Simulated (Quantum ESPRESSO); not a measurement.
# Phonon dispersion of Pb

Lead (Pb, space group Fm3̄m, No. 225), a = 4.880 Å. Frequencies computed with LDA in Quantum ESPRESSO by density-functional perturbation theory on 4 × 4 × 4 wavevectors, at the computed lattice constants. The density of states is smoothed a little.

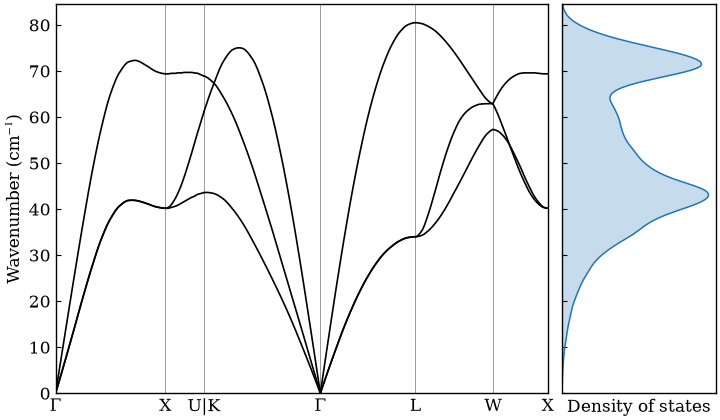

There is one atom in the primitive cell, so all three branches are acoustic. Half of the modes lie below 50.0 cm⁻¹. The slopes of the acoustic branches next to Γ give speeds of sound towards X of 1.2 km/s for the two transverse waves and 2.2 km/s for the longitudinal one.

| point | frequencies (cm⁻¹) |
| --- | --- |
| Γ | 0.0 (3×) |
| X | 40.2 (2×), 69.4 |
| U, K | 43.6, 61.2, 68.9 |
| L | 34.0 (2×), 80.5 |
| W | 57.3, 62.9 (2×) |

Wall times in the study that this comes from, which may hold more runs than are used here (LDA, Pb, 1 atom, k-mesh 16×16×16, cutoff 56 Ry, q-mesh 4×4×4), on shared hosts:

| program | run | hardware | wall time |
| --- | --- | --- | --- |
| Quantum ESPRESSO's ph.x | phonons by linear response | 4 MPI ranks of Arm Neoverse V2 | 33 min |
| Quantum ESPRESSO's matdyn.x | phonon dispersion | 1 thread of Arm Neoverse V2 | 0.46 s |

Each time is that of one step. Some steps read the files of earlier runs, which need not all be listed here.

[This study's Quantum ESPRESSO runs used version 7.5.]
